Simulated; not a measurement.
**Al2H (doublet): one geometry, many settings at distance Al1–H3 = 3.588 Å**

Aim: run Al2H (doublet) at one geometry under a spread of methods and options, and see what each costs and gives.

Program: an electronic-structure code, Gaussian basis. Level of theory: the settings change from run to run. These are calculated values, not measurements.

22 further runs of the same task are left out: 17 that didn't finish, 5 set aside as unsound or not needed.

### Step 1. What is computed

The geometry derives from a PBE0/def2-TZVP stationary point (not a proven minimum). One bond is set to the value named and the two fragments are kept rigid.

3 atoms, charge 0, spin multiplicity 2.

Atoms are counted from 1 here; the program's logs count them from 0.

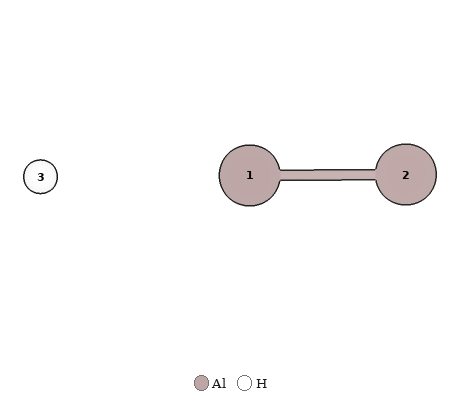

The structure; aluminium light grey, hydrogen white; atoms are numbered from 1 in the order of the file.

Geometry (Å):

```
Al    0.0000    0.0000   -0.3037
Al    0.0000    0.0000   -2.9806
H     0.0000    0.0000    3.2843
```

### Step 2. HF/6-31G

File in.yaml:

```yaml
crystal:
  periodic: [false, false, false]
  atoms:
    - {symbol: Al, position_ang: [0.000000, 0.000000, -0.303687]}
    - {symbol: Al, position_ang: [0.000000, 0.000000, -2.980625]}
    - {symbol: H, position_ang: [0.000000, 0.000000, 3.284313]}
basis:
  gaussian: {orbitals: 6-31G}
magnetization: {spin_polarized: true, initial_magnetization: 1}
hamiltonian: {xc: hf}
output: {forces: true, orbitals: {seedname: orbitals}}
```

Command:

```console
$ dft run in.yaml --threads 1 --pin off --events-out ev --progress --plain --max-ram 2393MiB
```

Standard output:

```text
Functional definition: HF
  name "HF"
  cite "Fock, Z. Phys. 61, 126 (1930) doi:10.1007/BF01340294"
  parent pbe
  exchange = exact_x
  correlation = 0
308 factors; integrals over basis functions are off by at most 2.7e-4 eV
mean field evaluation 1: about -13172.0033 eV, gradient 8.8e0 eV
mean field evaluation 2: about -13172.0046 eV, gradient 8.8e0 eV
mean field evaluation 4: about -13174.2163 eV, gradient 1.7e0 eV
mean field evaluation 8: about -13174.3318 eV, gradient 1.1e-1 eV
mean field evaluation 16: about -13176.3667 eV, gradient 1.9e-2 eV
mean field evaluation 32: about -13176.4055 eV, gradient 2.3e-5 eV
mean field evaluation 64: about -13176.5314 eV, gradient 1.3e-1 eV
mean field evaluation 96: about -13173.9426 eV, gradient 3.7e0 eV
mean field evaluation 128: about -13175.7028 eV, gradient 3.5e0 eV
mean field evaluation 160: about -13175.1673 eV, gradient 3.9e0 eV
mean field evaluation 192: about -13176.0940 eV, gradient 2.2e-1 eV
mean field evaluation 224: about -13175.1877 eV, gradient 1.8e0 eV
mean field evaluation 256: about -13174.3318 eV, gradient 1.2e-2 eV
mean field evaluation 288: about -13176.5320 eV, gradient 1.5e-6 eV
mean field -13176.53202016 eV, -484.2286203667 hartree, gradient 1.5e-6 eV, S^2 1.753687; 13 other end points of the search recorded, 0 dependent functions left out
the calculation of the forces begins
reference -13176.53202016 eV, -484.2286203667 hartree; 14, 13 occupied and 14, 15 virtual orbitals, 308 factors
Total energy: -13176.53202016 eV, -484.2286203667 hartree
Atom 0 at     0.000000     0.000000    -0.303687 Å, force     0.000000    -0.000000     0.702333 eV/Å
Atom 1 at     0.000000     0.000000    -2.980625 Å, force    -0.000000     0.000000    -0.652267 eV/Å
Atom 2 at     0.000000     0.000000     3.284313 Å, force    -0.000000    -0.000000    -0.050066 eV/Å
Dipole moment:    -0.000000     0.000000    -0.021728 e Å
```

It took 1.1 s on 1 thread of Arm Neoverse V1, shared host.

From the report: ⟨S²⟩ of the determinant 1.754 (pure doublet: 0.75). The determinant is far from a pure spin state, so its energy mixes those of several spin states (harmless only where they are near-degenerate, as at dissociation).

### Step 3. BCCD on ROHF/6-31G

Changes to in.yaml since step 2:

```diff
@@ -8,4 +8,4 @@
   gaussian: {orbitals: 6-31G}
-magnetization: {spin_polarized: true, initial_magnetization: 1}
-hamiltonian: {xc: hf}
-output: {forces: true, orbitals: {seedname: orbitals}}
+magnetization: {spin_polarized: false, initial_magnetization: 1}
+correlation: {method: bccd, electrons: valence}
+accuracy: high
```

Launched as before.

Standard output:

```text
Functional definition: HF
  name "HF"
  cite "Fock, Z. Phys. 61, 126 (1930) doi:10.1007/BF01340294"
  parent pbe
  exchange = exact_x
  correlation = 0
562 factors; integrals over basis functions are off by at most 2.6e-9 eV
mean field evaluation 1: about -13171.9627 eV, gradient 1.2e1 eV
mean field evaluation 2: about -13171.9640 eV, gradient 1.2e1 eV
mean field evaluation 4: about -13173.4528 eV, gradient 7.4e0 eV
mean field evaluation 8: about -13174.3206 eV, gradient 2.9e-1 eV
mean field evaluation 16: about -13174.3220 eV, gradient 1.7e-8 eV
mean field evaluation 32: about -13175.2406 eV, gradient 4.4e-3 eV
mean field evaluation 64: about -13175.2585 eV, gradient 3.1e0 eV
mean field evaluation 96: about -13171.5423 eV, gradient 4.8e0 eV
mean field evaluation 128: about -13175.6093 eV, gradient 2.7e-1 eV
mean field evaluation 160: about -13175.2413 eV, gradient 7.3e-1 eV
mean field evaluation 192: about -13174.8909 eV, gradient 4.2e0 eV
mean field evaluation 224: about -13172.0232 eV, gradient 4.8e0 eV
mean field evaluation 256: about -13175.2406 eV, gradient 4.7e-4 eV
mean field evaluation 288: about -13175.6173 eV, gradient 6.7e-4 eV
mean field evaluation 320: about -13170.7955 eV, gradient 2.3e-3 eV
mean field evaluation 352: about -13170.5272 eV, gradient 5.4e0 eV
mean field evaluation 384: about -13175.2406 eV, gradient 1.9e-2 eV
mean field evaluation 416: about -13172.4027 eV, gradient 2.1e-1 eV
mean field evaluation 448: about -13171.2566 eV, gradient 4.4e0 eV
mean field -13175.61725003 eV, -484.1950031843 hartree, gradient 7.0e-9 eV, S^2 0.750000; 11 other end points of the search recorded, 0 dependent functions left out
mean field evaluation 480: about -13176.3848 eV, gradient 7.4e-1 eV
mean field evaluation 512: about -13176.3759 eV, gradient 2.7e-1 eV
mean field evaluation 544: about -13176.1260 eV, gradient 1.1e-2 eV
mean field evaluation 576: about -13175.7231 eV, gradient 9.6e-8 eV
mean field evaluation 608: about -13174.3318 eV, gradient 5.1e-5 eV
mean field evaluation 640: about -13176.3873 eV, gradient 9.3e-1 eV
mean field evaluation 672: about -13176.4055 eV, gradient 2.9e-2 eV
mean field evaluation 704: about -13176.3869 eV, gradient 4.3e-1 eV
mean field evaluation 736: about -13173.6046 eV, gradient 5.0e-1 eV
mean field evaluation 768: about -13176.0547 eV, gradient 1.1e0 eV
mean field evaluation 800: about -13175.6147 eV, gradient 3.5e-2 eV
mean field evaluation 832: about -13174.3220 eV, gradient 2.1e-6 eV
determinant -13175.61725003 eV, -484.1950031843 hartree, with singles and doubles -13177.70804160 eV, -484.2718383575 hartree
determinant -13175.24055844 eV, -484.1811600239 hartree, with singles and doubles -13177.84771337 eV, -484.2769712004 hartree
determinant -13174.32197239 eV, -484.1474026091 hartree, with singles and doubles -13177.99067950 eV, -484.2822251087 hartree
determinant -13174.32197239 eV, -484.1474026091 hartree, with singles and doubles -13177.99067943 eV, -484.2822251063 hartree
determinant -13172.40242299 eV, -484.0768604700 hartree, with singles and doubles -13175.21973103 eV, -484.1803946305 hartree
determinant -13175.61725003 eV, -484.1950031843 hartree, with singles and doubles -13177.72208347 eV, -484.2723543867 hartree
determinant -13175.24055844 eV, -484.1811600239 hartree, with singles and doubles -13177.85060252 eV, -484.2770773747 hartree
determinant -13174.32197239 eV, -484.1474026091 hartree, with singles and doubles -13178.39665315 eV, -484.2971443654 hartree
determinant -13174.32197239 eV, -484.1474026091 hartree, with singles and doubles -13178.39667290 eV, -484.2971450910 hartree
unrestricted determinant -13176.53206316 eV, -484.2286219470 hartree, S^2 1.7537
10 core orbitals not correlated: weight in the atoms' cores, before any rotation towards them, 1.000 or more for the frozen orbitals, at most 0.000 for the correlated occupied ones
reference -13174.32197239 eV, -484.1474026091 hartree; 4, 3 occupied and 14, 15 virtual orbitals, 562 factors
second order -2.25943102 eV of doubles, -0.00676271 eV of singles
cycle   1  -4.21854882 eV  change   -1.4e-1 eV  update   1.7e-1
cycle   2  -4.21561273 eV  change    2.9e-3 eV  update   5.6e-2
cycle   3  -4.15761993 eV  change    5.8e-2 eV  update   3.0e-2
cycle   4  -4.13035351 eV  change    2.7e-2 eV  update   2.4e-2
cycle   5  -4.13054810 eV  change   -1.9e-4 eV  update   1.9e-2
cycle   6  -4.13883121 eV  change   -8.3e-3 eV  update   1.8e-2
cycle   7  -4.15128038 eV  change   -1.2e-2 eV  update   1.6e-2
cycle   8  -4.15465110 eV  change   -3.4e-3 eV  update   1.2e-2
cycle   9  -4.14962738 eV  change    5.0e-3 eV  update   8.2e-3
cycle  10  -4.14436288 eV  change    5.3e-3 eV  update   5.2e-3
cycle  11  -4.14103271 eV  change    3.3e-3 eV  update   3.9e-3
cycle  12  -4.14291080 eV  change   -1.9e-3 eV  update   2.7e-3
cycle  13  -4.14289369 eV  change    1.7e-5 eV  update   2.0e-3
cycle  14  -4.14216846 eV  change    7.3e-4 eV  update   1.4e-3
cycle  15  -4.14253449 eV  change   -3.7e-4 eV  update   9.7e-4
cycle  16  -4.14258459 eV  change   -5.0e-5 eV  update   8.3e-4
cycle  17  -4.14244873 eV  change    1.4e-4 eV  update   6.5e-4
cycle  18  -4.14217293 eV  change    2.8e-4 eV  update   4.4e-4
cycle  19  -4.14191915 eV  change    2.5e-4 eV  update   2.3e-4
cycle  20  -4.14179913 eV  change    1.2e-4 eV  update   1.3e-4
cycle  21  -4.14177369 eV  change    2.5e-5 eV  update   7.5e-5
cycle  22  -4.14174533 eV  change    2.8e-5 eV  update   4.6e-5
cycle  23  -4.14174405 eV  change    1.3e-6 eV  update   2.0e-5
cycle  24  -4.14174792 eV  change   -3.9e-6 eV  update   1.4e-5
cycle  25  -4.14175574 eV  change   -7.8e-6 eV  update   9.2e-6
cycle  26  -4.14175833 eV  change   -2.6e-6 eV  update   5.0e-6
cycle  27  -4.14175948 eV  change   -1.2e-6 eV  update   3.4e-6
cycle  28  -4.14176015 eV  change   -6.6e-7 eV  update   2.3e-6
cycle  29  -4.14176083 eV  change   -6.8e-7 eV  update   1.5e-6
cycle  30  -4.14176037 eV  change    4.6e-7 eV  update   9.0e-7
cycle  31  -4.14176098 eV  change   -6.2e-7 eV  update   5.3e-7
cycle  32  -4.14176108 eV  change   -1.0e-7 eV  update   3.2e-7
cycle  33  -4.14176117 eV  change   -8.2e-8 eV  update   2.0e-7
cycle  34  -4.14176022 eV  change    9.5e-7 eV  update   2.4e-7
cycle  35  -4.14176009 eV  change    1.3e-7 eV  update   2.0e-7
cycle  36  -4.14175995 eV  change    1.4e-7 eV  update   1.4e-7
cycle  37  -4.14175983 eV  change    1.1e-7 eV  update   1.0e-7
cycle  38  -4.14175976 eV  change    7.6e-8 eV  update   5.6e-8
cycle  39  -4.14175974 eV  change    1.5e-8 eV  update   3.8e-8
cycle  40  -4.14175974 eV  change    5.8e-9 eV  update   2.5e-8
cycle  41  -4.14175974 eV  change   1.4e-10 eV  update   1.7e-8
cycle  42  -4.14175973 eV  change    3.9e-9 eV  update   1.1e-8
cycle  43  -4.14175973 eV  change    3.8e-9 eV  update   6.1e-9
cycle  44  -4.14175973 eV  change    1.5e-9 eV  update   2.9e-9
cycle  45  -4.14175973 eV  change    1.1e-9 eV  update   1.7e-9
cycle  46  -4.14175973 eV  change   3.8e-10 eV  update   1.1e-9
cycle  47  -4.14175973 eV  change   3.7e-10 eV  update  7.8e-10
cycle  48  -4.14175973 eV  change   3.9e-11 eV  update  5.1e-10
cycle  49  -4.14175973 eV  change  -8.2e-11 eV  update  2.9e-10
WARN: these amplitudes may be one of several solutions (largest doubles amplitude 0.12, level shift 1.62 eV)
Total energy: -13178.46373211 eV, -484.2996094717 hartree
```

Run time: 4 s. Hardware: 1 thread of Arm Neoverse V1, shared host.

From the report: correlation -4.1418 eV; largest double amplitude 0.12. The report flags that the cluster equations may have other roots.

(Continued in part 2 of 2.)
